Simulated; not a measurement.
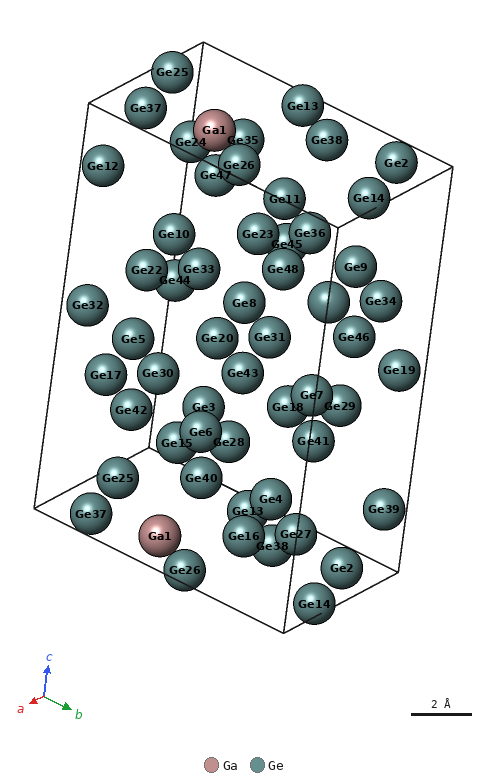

**Figure 1.** The structure as given in the input (spheres-only view of the cell of the calculation, seen slightly off an axis; atoms are numbered from 1 in the order of the input). An atom can appear more than once, as a periodic image.

# GaGe₄₇ (charge −1): single-point calculation (part 1 of 2)

System: GaGe₄₇ (defect cell, 48 atoms in the cell, total charge −1).
Method: DFT PBE, scalar-relativistic, plane waves, PAW, spin-polarised.

The structure derives from a Materials Project entry. Figures and captions count atoms from 1; the log counts them from 0 in places.

### Input file
```yaml
crystal:
  lattice:
    - [-5.996379, 3.462011, 6.599378]
    - [5.996379, -3.462011, 6.599378]
    - [5.996379, 10.386033, -6.599378]
  atoms:
    - { symbol: Ga, position: [0.6982490376, 0.3654132042, -0.0001387883], spin: 0.2 }
    - { symbol: Ge, position: [0.1994875898, 0.8656395146, -0.0004942993] }
    - { symbol: Ge, position: [0.0300860733, 0.1970588377, 0.1648670484] }
    - { symbol: Ge, position: [0.5328593385, 0.6977483641, 0.1679570819] }
    - { symbol: Ge, position: [0.3651209022, 0.0318878999, 0.3330889592] }
    - { symbol: Ge, position: [0.8621759192, 0.5318657562, 0.3327139193] }
    - { symbol: Ge, position: [0.6977254382, 0.8652621372, 0.5000504603] }
    - { symbol: Ge, position: [0.1974224804, 0.3647300952, 0.4993795852] }
    - { symbol: Ge, position: [0.0314658503, 0.6985044382, 0.6662031108] }
    - { symbol: Ge, position: [0.5290374108, 0.1986721423, 0.666413201] }
    - { symbol: Ge, position: [0.364394582, 0.5295077645, 0.8315817297] }
    - { symbol: Ge, position: [0.8653113518, 0.0319502076, 0.8346107202] }
    - { symbol: Ge, position: [0.1153953007, 0.4514131728, -0.0001838629] }
    - { symbol: Ge, position: [0.6166349602, 0.9474416604, -0.0001983079] }
    - { symbol: Ge, position: [0.4486868842, 0.2835372599, 0.1672171918] }
    - { symbol: Ge, position: [0.9498029338, 0.7812887992, 0.1649659699] }
    - { symbol: Ge, position: [0.7818166473, 0.1149424017, 0.3327594587] }
    - { symbol: Ge, position: [0.2805063084, 0.6145173049, 0.3327603898] }
    - { symbol: Ge, position: [0.1145681312, 0.9477064492, 0.4992178018] }
    - { symbol: Ge, position: [0.6150401802, 0.4482163711, 0.5001778906] }
    - { symbol: Ge, position: [0.4488435219, 0.7819006995, 0.6667792984] }
    - { symbol: Ge, position: [0.9474585726, 0.2816233456, 0.6667832933] }
    - { symbol: Ge, position: [0.7842291942, 0.6160196619, 0.8344649986] }
    - { symbol: Ge, position: [0.2816252752, 0.1162842079, 0.8322046227] }
    - { symbol: Ge, position: [0.3862620272, 0.0531174387, -0.0002948785] }
    - { symbol: Ge, position: [0.8832014716, 0.5497860702, -0.0002741118], spin: 0.2 }
    - { symbol: Ge, position: [0.7190699068, 0.8840644407, 0.1665267871] }
    - { symbol: Ge, position: [0.2170356868, 0.3847342979, 0.1655418177] }
    - { symbol: Ge, position: [0.0502157902, 0.7179525066, 0.3322066987] }
    - { symbol: Ge, position: [0.5517964661, 0.218532069, 0.332989043] }
    - { symbol: Ge, position: [0.3850650894, 0.551905774, 0.4997744851] }
    - { symbol: Ge, position: [0.8851413874, 0.0520073281, 0.4997744757] }
    - { symbol: Ge, position: [0.7176948243, 0.3854695857, 0.667227809] }
    - { symbol: Ge, position: [0.2184255321, 0.8852399091, 0.6664406567] }
    - { symbol: Ge, position: [0.0515901052, 0.2191154732, 0.8340246125] }
    - { symbol: Ge, position: [0.5520272424, 0.717297027, 0.8330528608] }
    - { symbol: Ge, position: [0.8001308092, 0.1365940267, -0.0003048775], spin: 0.2 }
    - { symbol: Ge, position: [0.3046781063, 0.6353989916, -0.000138341] }
    - { symbol: Ge, position: [0.1366295681, 0.9692540177, 0.1666164971] }
    - { symbol: Ge, position: [0.6353876972, 0.4668786576, 0.1645901362], spin: 0.2 }
    - { symbol: Ge, position: [0.4677133288, 0.8022356623, 0.3332869869] }
    - { symbol: Ge, position: [0.968152053, 0.3025723211, 0.3323436901] }
    - { symbol: Ge, position: [0.8018385509, 0.6357719982, 0.5002413354] }
    - { symbol: Ge, position: [0.3011812079, 0.1349802034, 0.4989155844] }
    - { symbol: Ge, position: [0.1340642299, 0.4687491395, 0.6661090507] }
    - { symbol: Ge, position: [0.635718092, 0.9699687819, 0.66720352] }
    - { symbol: Ge, position: [0.4708297893, 0.3019769971, 0.8346969629], spin: 0.2 }
    - { symbol: Ge, position: [0.9694035323, 0.8020559939, 0.8326576439] }
magnetization:
  spin_polarized: true
total_charge: -1
basis:
  ecutwfc: 420
  fft_grid_basis: typed
kpoints:
  mp_grid: { grid: [2, 2, 2] }
hamiltonian:
  xc: pbe
  pseudopotentials: { kind: paw }
scf:
  occupations: { method: gaussian, width: 0.05 }
output:
  forces: true
  stress: false
  eigenvalues: true
  bader: true
  write_density: true
  volumetric_format: npy
  populations: true
```

Run on 8 threads of Intel Xeon @ 2.50GHz (Skylake/Cascade Lake), 32 GiB of memory available, shared host.

Run as:
```bash
dft run input.yaml --threads 8 --pin off --max-ram 16384MiB --backend cpu --events-out ev --progress --plain --runs-dir out
```

### What the program printed
```
Engine: dft, x86_64-unknown-linux-gnu
Pseudopotentials: kind: paw
Pseudopotential: Ga, paw, valence charge 13, recommended cutoff 420 eV (normal), Ga.paw
Pseudopotential: Ge, paw, valence charge 14, recommended cutoff 420 eV (normal), Ge.paw
Functional definition: PBE
  parameter kappa = 0.804
  parameter beta = 0.06672455060314922
  exchange = pbe_x(kappa = kappa, mu = beta*pi^2/3)
  correlation = pbe_c(beta = beta)
Crystal: 48 atoms, lattice volume = 1096.000 Å³
Basis set: ecut = 420 eV, 21365 PW (Γ), exchange–correlation on 128×128×192 points (8 copies of the dense FFT grid, shifted against one another)
Bands: 404, of which v1, the nominal top of the filled ones, is band 336 counted from 1 (335 counted from 0)
Symmetry: 1 space group operations
Space group: P1 (ITA 1), of the structure as read, at distance tolerance 1.0e-4 Å
Magnetic group: BNS 1.1 (UNI 1), of the structure as read, at distance tolerance 1.0e-4 Å
k-points: 8
Non-local potential: Ga, projectors of the file, l = 0: 2, l = 1: 2, l = 2: 3, l = 3: 1
Non-local potential: Ge, projectors of the file, l = 0: 2, l = 1: 2, l = 2: 3, l = 3: 1
PAW form: soft (Blöchl's): semilocal exchange-correlation on the pseudo side does not see the compensation charge
PAW one-centre angular grid: Ga, 590 points (default); XC on 64 Gauss nodes
PAW one-centre angular grid: Ge, 590 points (default); XC on 64 Gauss nodes
Initial density: superposition of atomic densities (chi_scale 0.1, normalization cell)
Starting moments: Σ|m| = 1 μB on 5 of 48 sites
Initial wavefunctions: pseudopotential atomic-orbital guess
Functional: x = pbe(κ = 0.804, μ = 0.2195149727645171), c = pbe(β = 0.06672455060314922)
iter 1 solved again at ethr=1.59e-3 eV; its pass at ethr=3.10e-3 eV (dr2=1.07e1 eV) is discarded
SCF iter   1: F=—  HF=-205638.434332 eV  |F-HF|=—  |Δ(HF+E_count)|=         —  Δρ=1.80e-2 (↑1.80e-2 ↓1.77e-2)  dr2=1.07e1  dr2_m=3.91e-1  M=0.007 μB ∫|m|=0.092 μB  β_m=0.30  ethr=1.59e-3  ⟨swp⟩=1.5  Hψ=30287  notcnv=0
preconditioner: auto → Resta (q_TF=auto, 2.515 Å⁻¹)  ε∞=2.8  [insulator: Δε(μ)=0.117 eV  Ē_g=21.975 eV  σ=0.050 eV  W_gap=0.90  n_scr=300 (ndim 8)  ℏωp=29.1 eV  f_vac=0.007  D(μ)=1.41/eV (n_scr^D=0)  ε∞_Penn≈2.8]
spin=Collinear: Resta preconditioning applied to the charge; magnetization (m = ρ↑ − ρ↓) channel mixes plain (no charge-response kernel on spin).
SCF iter   2: F=—  HF=-205637.951936 eV  |F-HF|=—  |Δ(HF+E_count)|=   4.82e-1  Δρ=1.34e-2 (↑1.33e-2 ↓1.34e-2)  dr2=6.03e0  dr2_m=1.95e-1  M=0.005 μB ∫|m|=0.069 μB  β_m=0.30  ethr=1.59e-3  ⟨swp⟩=1.4  Hψ=6554  notcnv=0
SCF iter   3: F=—  HF=-205637.485373 eV  |F-HF|=—  |Δ(HF+E_count)|=   4.67e-1  Δρ=4.24e-3 (↑3.38e-3 ↓4.24e-3)  dr2=3.03e-1  dr2_m=9.67e-2  M=0.004 μB ∫|m|=0.052 μB  β_m=0.30  ethr=8.97e-4  ⟨swp⟩=2.6  Hψ=8509  notcnv=0  defer=4
SCF iter   4: F=—  HF=-205637.478051 eV  |F-HF|=—  |Δ(HF+E_count)|=   7.32e-3  Δρ=2.58e-3 (↑2.22e-3 ↓2.58e-3)  dr2=4.78e-2  dr2_m=4.80e-2  M=0.004 μB ∫|m|=0.039 μB  β_m=0.30  ethr=4.50e-5  ⟨swp⟩=2.0  Hψ=12082  notcnv=0  defer=79
SCF iter   5: F=—  HF=-205637.510876 eV  |F-HF|=—  |Δ(HF+E_count)|=   3.28e-2  Δρ=1.67e-3 (↑1.62e-3 ↓1.67e-3)  dr2=1.44e-2  dr2_m=2.39e-2  M=0.003 μB ∫|m|=0.030 μB  β_m=0.30  ethr=7.11e-6  ⟨swp⟩=2.0  Hψ=7118  notcnv=0  defer=79
SCF iter   6: F=—  HF=-205637.532513 eV  |F-HF|=—  |Δ(HF+E_count)|=   2.16e-2  Δρ=1.15e-3 (↑1.15e-3 ↓1.06e-3)  dr2=1.89e-3  dr2_m=1.19e-2  M=0.002 μB ∫|m|=0.023 μB  β_m=0.30  ethr=2.14e-6  ⟨swp⟩=2.0  Hψ=7038  notcnv=0  defer=79
SCF iter   7: F=—  HF=-205637.535807 eV  |F-HF|=—  |Δ(HF+E_count)|=   3.29e-3  Δρ=7.95e-4 (↑7.95e-4 ↓7.47e-4)  dr2=3.49e-4  dr2_m=5.90e-3  M=0.002 μB ∫|m|=0.018 μB  β_m=0.30  ethr=2.81e-7  ⟨swp⟩=3.0  Hψ=11103  notcnv=0  defer=79
Mixer restart at iter 7: flushing history
spin-set hold released at iteration 7 (site moments contracting): the magnetisation degrees of freedom join the quasi-Newton model from the next iteration; the mixer history was flushed
SCF iter   8: F=—  HF=-205637.536288 eV  |F-HF|=—  |Δ(HF+E_count)|=   4.80e-4  Δρ=5.63e-4 (↑5.63e-4 ↓5.26e-4)  dr2=1.83e-4  dr2_m=2.94e-3  M=0.001 μB ∫|m|=0.014 μB  β_m=0.65  ethr=5.19e-8  ⟨swp⟩=2.0  Hψ=6749  notcnv=0  defer=79
SCF iter   9: F=—  HF=-205637.536969 eV  |F-HF|=—  |Δ(HF+E_count)|=   6.81e-4  Δρ=1.87e-5 (↑1.87e-5 ↓1.76e-5)  dr2=2.44e-5  dr2_m=4.62e-7  M=0.000 μB ∫|m|=0.003 μB  β_m=0.59  ethr=2.72e-8  ⟨swp⟩=2.5  Hψ=9510  notcnv=0  defer=79
SCF iter  10: F=—  HF=-205637.537426 eV  |F-HF|=—  |Δ(HF+E_count)|=   4.57e-4  Δρ=1.01e-5 (↑1.01e-5 ↓9.98e-6)  dr2=5.52e-6  dr2_m=2.31e-7  M=0.000 μB ∫|m|=0.002 μB  β_m=0.78  ethr=3.63e-9  ⟨swp⟩=2.0  Hψ=11005  notcnv=0  defer=163
SCF iter  11: F=—  HF=-205637.537440 eV  |F-HF|=—  |Δ(HF+E_count)|=   1.42e-5  Δρ=4.79e-6 (↑4.79e-6 ↓4.70e-6)  dr2=1.79e-6  dr2_m=2.91e-8  M=0.000 μB ∫|m|=0.001 μB  β_m=0.89  ethr=8.21e-10  ⟨swp⟩=2.0  Hψ=7118  notcnv=0  defer=163
SCF iter  12: F=—  HF=-205637.537445 eV  |F-HF|=—  |Δ(HF+E_count)|=   4.44e-6  Δρ=2.58e-6 (↑2.58e-6 ↓2.53e-6)  dr2=1.88e-6  dr2_m=3.08e-10  M=0.000 μB ∫|m|=0.000 μB  β_m=0.69  ethr=2.66e-10  ⟨swp⟩=2.0  Hψ=10882  notcnv=0  defer=163
SCF iter  13: F=—  HF=-205637.537445 eV  |F-HF|=—  |Δ(HF+E_count)|=   9.77e-8  Δρ=5.89e-7 (↑5.89e-7 ↓5.58e-7)  dr2=3.98e-8  dr2_m=7.63e-10  M=-0.000 μB ∫|m|=0.000 μB  β_m=0.70  ethr=1.49e-11  ⟨swp⟩=7.9  Hψ=34091  notcnv=0
iter 14 met the thresholds in force, and the SCF goes on: an eigenvalue changes by 26.87 meV, over its tolerance of 10.00 meV (output.eigenvalues, Limitations)
SCF iter  14: F=-205637.537445 eV  HF=-205637.537445 eV  |F-HF|=3.23e-9  |Δ(HF+E_count)|=   7.57e-9  Δρ=3.32e-7 (↑3.11e-7 ↓3.32e-7)  dr2=5.98e-9  dr2_m=3.25e-10  M=-0.000 μB ∫|m|=0.000 μB  β_m=0.71  ethr=5.93e-12  ⟨swp⟩=3.0  Hψ=13743  notcnv=0
SCF iter  15: F=-205637.537445 eV  HF=-205637.537445 eV  |F-HF|=5.82e-11  |Δ(HF+E_count)|=   1.22e-9  Δρ=1.16e-7 (↑9.89e-8 ↓1.16e-7)  dr2=5.50e-10  dr2_m=6.10e-11  M=-0.000 μB ∫|m|=0.000 μB  ethr=1.00e-12  ⟨swp⟩=1.0  Hψ=17201  notcnv=0
SCF 1 converged in 15 iterations: F = -205637.537445 eV  dr2 = 5.50e-10
  greatest PAW one-centre occupation: 0.998 electrons in one spin orbital (limit 2), on the Ge atom at site 22 (counted from 0), in its partial waves of l = 2
```

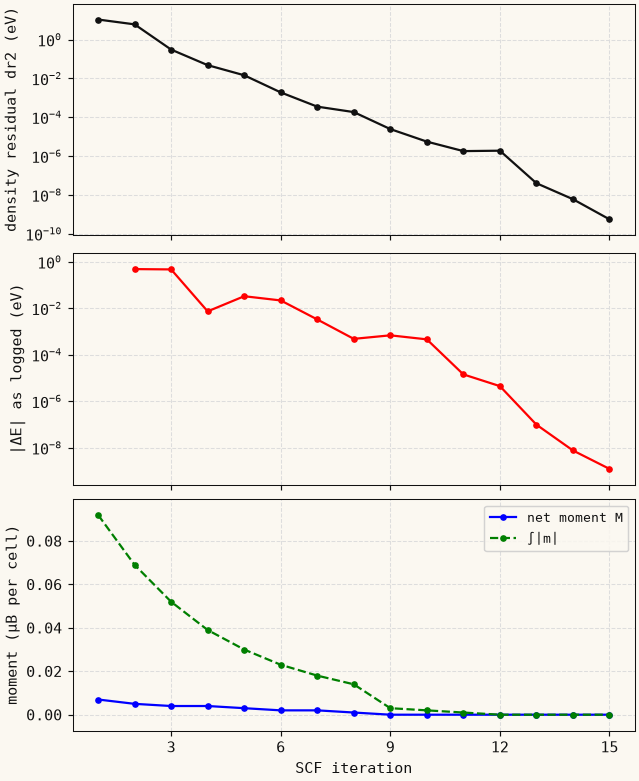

**Figure 2.** Convergence of the self-consistent field: density residual dr2, size of the energy change and magnetic moment against the SCF iteration. The residual falls almost steadily, with no more than small rises. The net moment stays at 0.0 μB per cell, and ∫|m| falls to zero.

```
WARN: the starting moments were not kept: the SCF closed with an absolute magnetisation of 2.9e-5 μB, where they sum to 1 μB in size (5 sites). That is at most 0.1 of that sum. Measured as dr2_m measures the in/out step, that magnetisation stands 9.2e-12 eV from none, at or under the dr2_threshold of 1.0e-7 eV: it is no larger than a step whose dr2_m would equal this threshold. The system may hold no moment; this SCF shows only that its start led to no more than that. To try another start: raise the starting moments (crystal.atoms[].spin, magnetization.per_species, magnetization.initial_magnetization, or on a non-collinear deck that types none of these the spinor_matrix: blocks that start its atoms; where the total moment is fixed, keep their sum and leave initial_magnetization as it is; typed ones take the place of any that the run laid by itself, positive ones on a crystal's lanthanoids without a Hubbard term where scf.initial_density.shell_occupations: [] is typed) or, if the notice of its spin-set hold's release reads "site moments contracting" or "site moments show no strong build", lengthen the hold (scf.mixing.spin_hold: { on: { confirm: 4 } }). Each may lead to a state that holds a moment. A second SCF, from the converged charge density, with the starting moments and any scf.initial_density.shell_occupations laid on it anew, would have followed, and was not run: the deck does not ask for one (magnetization.retry_lost_moments is false, the default). To let it run, set magnetization.retry_lost_moments: true and run the deck again, where that key's refused combinations let it; where memory then withholds it, that run's warning says so.
SCF converged after 15 iterations
an eigenvalue changed by more than its tolerance at an iteration that met the thresholds in force, so the SCF went on 1 time: the last check was not made
the last check of whether an eigenvalue changes by more than its tolerance under the output density was not made (no_room)
Magnetization: -0.0000 μB (336.0000 up, 336.0000 down)
Absolute magnetization: 0.0000 μB (∫|ρ↑−ρ↓|, with the PAW one-centre terms)
Spin contamination: 0.0000 ħ² per cell (⟨S²⟩ above its minimum at these occupations)
Per-site moments (μB) at R_I (Å): [(-1.6626525977506804e-8, 1.0011271298710465), (2.0083386218618624e-8, 1.0132226855506385), (3.4886359345896986e-7, 1.0090889785365955), (3.60847938057728e-7, 1.0105999131219074), (9.07374673586582e-8, 1.008848295923581), (3.076104254501161e-7, 1.009263214550648), (-8.324381346843296e-9, 1.0122843848392726), (-8.548702547425987e-9, 1.0119946907151172), (9.137554154411132e-8, 1.008736000948415), (3.076798398534547e-7, 1.009117153700872), (3.6334435750881925e-7, 1.0107439951210462), (3.5056691707909634e-7, 1.009539916831498), (3.2570852201620793e-7, 1.0119052216779796), (3.542983993178843e-7, 1.0125953143991668), (3.633643123740835e-7, 1.0118622261417662), (3.167874668154147e-7, 1.0103764957762738), (-1.605359710699824e-8, 1.0133101567554121), (-2.291673656438777e-8, 1.0131773529142687), (-1.4167654698809127e-8, 1.0126676062962505), (-1.39963617848365e-8, 1.0127398208059983), (-1.6478957679965136e-8, 1.0134269749222993), (-2.329610068890366e-8, 1.0130364639978082), (3.170570748618738e-7, 1.0105329279382527), (3.6154829529927655e-7, 1.0122268255592843), (-5.098210029552726e-8, 1.0165397599910413), (-1.286392127543142e-6, 1.0057633381378597), (-4.36535305130952e-9, 1.0125953143991668), (-3.5621579683260196e-9, 1.0132792201273442), (-3.018989496330921e-8, 1.0126676062962505), (2.3921499579525966e-8, 1.0118622261417662), (-2.6812758819835264e-8, 1.0127398208059983), (-2.6597976010893906e-8, 1.0127274413231326), (-3.0579334822885764e-8, 1.0128676420627032), (2.4571730234547397e-8, 1.0122268255592843), (-3.0258647149580993e-9, 1.0135651243975579), (-4.685649036518877e-9, 1.0126380819828518), (-1.281492798648476e-6, 1.005605188542996), (-9.844337414808606e-9, 1.0133773600447347), (5.008810293162174e-8, 1.008848295923581), (-1.2888175060198375e-6, 1.0011271298710465), (3.5953947026746884e-8, 1.0102012123730721), (-3.7607329891698195e-8, 1.0125721459343235), (2.2155618262768378e-8, 1.0097935399324531), (2.2174878313549537e-8, 1.0096914841144835), (3.568759406101673e-8, 1.0103114865446243), (-3.8549826919317305e-8, 1.0125651973191716), (-1.2922461999068067e-6, 1.00201810596179), (4.9200739632244064e-8, 1.008736000948415)]
Free energy (F): -205637.537445 eV
Harris-Foulkes:  -205637.537445 eV  (|F-HF|=5.82e-11)
Internal energy: -205637.534074 eV  (E = F + TS)
E sigma→0 (E₀):  -205637.535759 eV
Entropy (-TS):   -0.003370 eV (-0.070 meV/atom)
Fermi energy:    8.616631 eV
--- Per-component energies (eV) ---
  E_band       = -7135.465312
  E_kinetic    = 5368.148739
  E_local      = -118649.256490  (includes V_loc(G=0)·N_el)
  E_nonlocal   = 20094.708293
  E_hartree    = 52135.383786
  E_xc         = -3632.358499
  E_vxc        = -3109.520977  (∫ρ·V_xc dr)
  E_paw        = -96917.926956  (= ΣΔE_a)
  E_vpaw       = -15110.329103  (= ΣTr[D̂ρ^β])
  E_aug_tail   = 0.016775  (compensation charges beyond the density's cutoff)
  E_ewald      = -64036.249723
  E_smearing   = -0.003370  (= −TS)
  E_closure    = -0.000000  (closes the sum)
  E_deformation_potential = -14.016119  (in the stress; not in F)
  Σ components = -205637.537445   (vs F -205637.537445, Δ=0.00e0)
--- Forces (eV/Å), atoms counted from 1 ---
  atom   1  Ga    -0.07901131     0.02840515    -0.00319865
  atom   2  Ge    -0.05207848     0.04454387    -0.01810732
  atom   3  Ge    -0.05439517     0.02908405    -0.01799364
  atom   4  Ge    -0.03950515     0.03806880    -0.02009120
  atom   5  Ge    -0.02024422     0.01719862     0.00476231
  atom   6  Ge    -0.00964294     0.00912879     0.00032273
  atom   7  Ge    -0.00951610    -0.00039699    -0.00253883
  atom   8  Ge     0.00618632     0.00529113     0.00082418
  atom   9  Ge    -0.03202042     0.00665124     0.00690449
  atom  10  Ge    -0.01266354     0.01347578     0.00326147
  atom  11  Ge    -0.06490952     0.02076778    -0.02178665
  atom  12  Ge    -0.03955951     0.02972886    -0.02063382
  atom  13  Ge     0.02563120    -0.01669554    -0.00508833
  atom  14  Ge     0.03857734    -0.02462766    -0.00907107
  atom  15  Ge     0.02937433    -0.02958704    -0.00238723
  atom  16  Ge     0.03747851    -0.01527080     0.00517418
  atom  17  Ge     0.00206073    -0.01007169     0.00267867
  atom  18  Ge     0.01120997    -0.00581477     0.00221433
  atom  19  Ge     0.00534564    -0.00208224     0.00889450
  atom  20  Ge     0.00567295    -0.00006422     0.01377459
  atom  21  Ge     0.01565703    -0.00104711     0.00316423
  atom  22  Ge     0.00595475    -0.00254024     0.00524557
  atom  23  Ge     0.02863583    -0.02030478    -0.00110663
  atom  24  Ge     0.04019902    -0.01171675    -0.02411318
  atom  25  Ge    -0.03885672     0.01623988     0.01276402
  atom  26  Ge    -0.03986506     0.02299845    -0.00140859
  atom  27  Ge    -0.02464501     0.02503422     0.00303144
  atom  28  Ge    -0.03461057     0.00421211     0.00669943
  atom  29  Ge    -0.00972792    -0.00152683    -0.00265718
  atom  30  Ge    -0.01322708     0.01403342    -0.01214410
  atom  31  Ge     0.00182252     0.00725705    -0.00604226
  atom  32  Ge    -0.00322262    -0.00754671    -0.00976544
  atom  33  Ge    -0.00207700     0.00243818    -0.00428895
  atom  34  Ge    -0.01904490     0.01105304    -0.00503523
  atom  35  Ge    -0.02425285     0.02791540     0.00468114
  atom  36  Ge    -0.03383724     0.00843356     0.00439876
  atom  37  Ge     0.06518181    -0.04204118     0.01385488
  atom  38  Ge     0.05336438    -0.03768583     0.02894624
  atom  39  Ge     0.05273808    -0.02444815     0.01157816
  atom  40  Ge     0.05740081    -0.01955892     0.00360202
  atom  41  Ge     0.01526393    -0.00607470     0.00044345
  atom  42  Ge     0.01031688    -0.01048733     0.01111628
  atom  43  Ge     0.00741051    -0.00402093    -0.00791530
  atom  44  Ge     0.00632455    -0.00030322    -0.00674892
  atom  45  Ge     0.01181657    -0.00688459    -0.00088519
```

The run behind this (48 atoms in its input) took 5 min on 8 threads of Intel Xeon Platinum 8175M (Skylake/Cascade Lake). The machine was shared, and the program was a development build.
